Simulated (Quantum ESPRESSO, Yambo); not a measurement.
Two runs on SiC (P6_3mc).

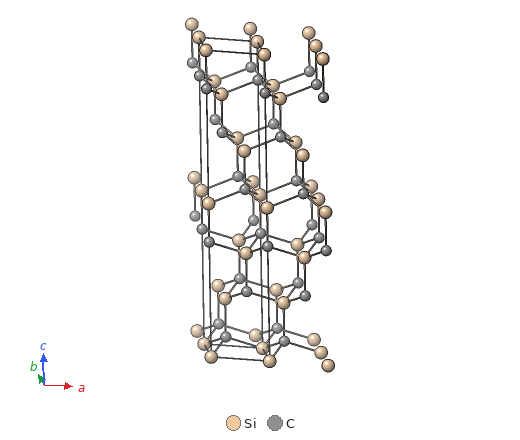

The structure (silicon light orange, carbon grey). Bonds to atoms that aren't drawn are left out. 2×2×1 cells are drawn. Some periodic images of atoms are drawn too.

Symmetry: P6_3mc, No. 186, hexagonal system. The conventional cell has a = 3.077 Å, b = 3.077 Å, c = 15.098 Å, α = 90.00°, β = 90.00°, γ = 120.00°. Nearest to Si lie 4 C at 1.88 to 1.89 Å. Nearest to Si lie 4 C at 1.89 Å. Nearest to C lie 4 Si at 1.88 to 1.89 Å. C has 4 Si at 1.89 Å nearest. Farther neighbours are not listed.

```xyz
12
Lattice="3.0766 0.0000 0.0000 -1.5383 2.6644 0.0000 0.0000 0.0000 15.0981" Properties=species:S:1:pos:R:3 pbc="T T T"
Si    0.0000    1.7763   12.5765
Si    1.5383    0.8881    5.0275
Si    1.5383    0.8881   10.0629
Si    0.0000    1.7763    2.5138
Si    0.0000    0.0000    7.5450
Si    0.0000    0.0000   15.0940
C     0.0000    0.0000   13.2013
C     0.0000    0.0000    5.6522
C     0.0000    1.7763   10.6894
C     1.5383    0.8881    3.1404
C     1.5383    0.8881    8.1759
C     0.0000    1.7763    0.6269
```

The cell and positions are those that the Materials Project relaxed with its own functionals (PBE, PBE+U or r2SCAN), kept fixed.

The first (Yambo, G0W0 on PBE, norm-conserving files, 6×6×1 mesh, 154 bands, screening to 95.2 eV, Godby-Needs plasmon pole) moved the gap on the mesh from 2.03 eV to 2.56 eV.

**Question.** What gap does the second give (Yambo, evGW on PBE, norm-conserving files, 6×6×1 mesh, 154 bands, screening to 95.2 eV, Godby-Needs plasmon pole, carried to self-consistency)?

2.87 eV, that is +0.31 eV from the first. Updating W too weakens the screening and widens the gap further.

The 6×6×1 mesh is coarse for this cell, which bears on the long-range parts of exchange and screening.

Wall times in the study that this comes from, which may hold more runs than are used here (PBE, SiC, 12 atoms, cutoff 74 Ry), all on 4 MPI ranks of Arm Neoverse V1, shared host:

| program | run | k-mesh | bands | runs | wall time |
| --- | --- | --- | --- | --- | --- |
| Quantum ESPRESSO's pw.x | SCF | 6×6×2 | – | 1 | 36 s |
| Quantum ESPRESSO's pw.x | states at fixed density | 6×6×1 | 154 | 1 | 32 s |

Each time is that of one step. Some steps read the files of earlier runs, which need not all be listed here.

[Paths, hosts, dates, memory and timing lines, banners, echoed tables and standing remarks are left out of the program output.]

[Logs are printed without paths, hosts, clocks, repeated set-up lines and the standing remarks that a program may print on its own settings, such as how far it seeks lower states.]

[Runs of the session that timed out or met a known fault of the program may be left out.]

[Hosts, paths, dates, database ids (printed as entryN), source tags and the programs' standing remarks are cut or masked in the printed files.]

[This study's Quantum ESPRESSO runs used version 7.5.]
